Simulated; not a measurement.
Single-point calculation of CHNO2S

System: CHNO2S, SMILES C#N.O=S=O.
Method: RKS B3LYP-D4/def2-TZVPPD.

The geometry: rigid move from PBE0-D4/def2-TZVP.

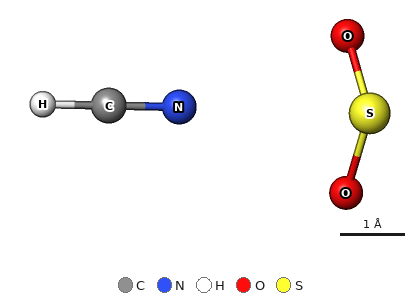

**Figure 1.** The structure (ball-and-stick view, seen at a tilt).

Input file:
```yaml
crystal:
  periodic: [false, false, false]
  atoms:
    - {symbol: C, position_ang: [-0.095272, 0.267706, -2.047014]}
    - {symbol: N, position_ang: [0.005094, -0.297670, -1.057355]}
    - {symbol: H, position_ang: [-0.189234, 0.796961, -2.971151]}
    - {symbol: O, position_ang: [-1.119365, -0.261362, 2.867196]}
    - {symbol: S, position_ang: [0.179174, -0.816435, 2.628885]}
    - {symbol: O, position_ang: [1.321522, 0.031031, 2.795662]}
basis:
  gaussian: {orbitals: "def2-TZVPPD.json"}
hamiltonian: {xc: {name: B3LYP}, dispersion: d4}
```

Run on 4 threads of Arm Neoverse V1, 23 GiB of memory available, shared host.

Command:
```bash
dft run in.yaml --threads 4 --pin off --events-out ev --progress --plain --max-ram 9574MiB
```

What the program printed:
```
Functional definition: B3LYP
  name "B3LYP"
  cite "Stephens, Devlin, Chabalowski & Frisch, J. Phys. Chem. 98, 11623 (1994) doi:10.1021/j100096a001"
  cite "Becke, Phys. Rev. A 38, 3098 (1988) doi:10.1103/PhysRevA.38.3098"
  cite "Lee, Yang & Parr, Phys. Rev. B 37, 785 (1988) doi:10.1103/PhysRevB.37.785"
  cite "Vosko, Wilk & Nusair, Can. J. Phys. 58, 1200 (1980) doi:10.1139/p80-159"
  parameter a0 = 0.2
  parameter ax = 0.72
  parameter ac = 0.81
  exchange = (1 - a0 - ax)*slater_x + ax*b88_x + a0*exact_x
  correlation = (1 - ac)*vwn_rpa_c + ac*lyp_c
1124 factors; their error is unknown
mean field evaluation 1: about -17462.6129 eV, gradient 8.5e1 eV
mean field evaluation 2: about -17424.6715 eV, gradient 1.6e2 eV
mean field evaluation 4: about -17474.7440 eV, gradient 1.0e1 eV
mean field evaluation 8: about -17474.9394 eV, gradient 1.3e-1 eV
mean field evaluation 16: about -17474.9750 eV, gradient 2.7e-4 eV
mean field -17474.97503349 eV, -642.1934875172 hartree, gradient 6.3e-5 eV, S^2 0.000000; 0 other end points of the search recorded, 0 dependent functions left out
reference -17474.97533195 eV, -642.1934984854 hartree; 23, 23 occupied and 199, 199 virtual orbitals, 1124 factors
Total energy: -17475.10842947 eV, -642.1983897290 hartree
```

Results in brief:

| quantity | value |
| --- | --- |
| outcome | converged |
| total energy | −17475.1084 eV |
| mean-field energy | −17474.9753 eV |
| dispersion energy | −0.1331 eV |
| SCF solution under orbital rotations | stable |
| wall time | 2.1 s (CPU time 7.4 s) |
| peak memory | 0.44 GiB |
